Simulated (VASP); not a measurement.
# Match the bands to the compounds

AgCl and AgBr in one structure type (Fm3̄m), both from an LDA calculation by VASP. They differ in one element alone, Cl and Br, which stand in one column of the periodic table. Each panel has its zero at its own valence-band top.

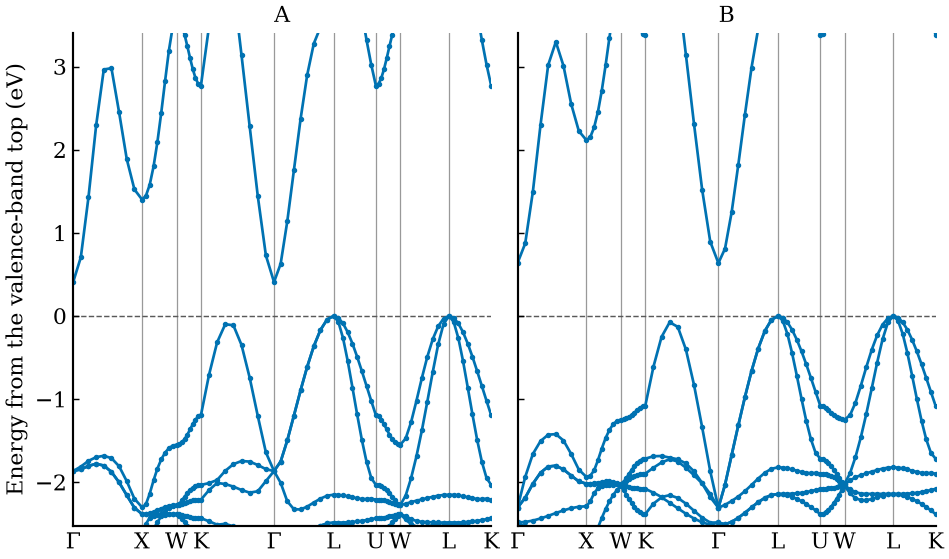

**Which panel shows which compound? The gap falls down the column in these runs.**

A is AgBr and B is AgCl.

```
compound  a (Å)  gap on the path (eV)      kind  valence top  conduction bottom
    AgCl   5.55                  0.64  indirect            L                  Γ
    AgBr   5.77                  0.41  indirect            L                  Γ
```

Both gaps are indirect on this path. Spin–orbit coupling is left out, which matters most for the heaviest of them.

Measured cost of the runs behind these results (VASP, SCF and bands, LDA, 2 atoms, k-mesh 6×6×6, cutoff 350 eV), on shared hosts:

| formula | hardware | wall time |
| --- | --- | --- |
| AgCl | 4 MPI ranks of Intel Xeon Platinum 8375C at 2.90GHz (Ice Lake) | 7.4 s |
| AgBr | 4 MPI ranks of Intel Xeon 6975P-C (Granite Rapids) | 5.4 s |
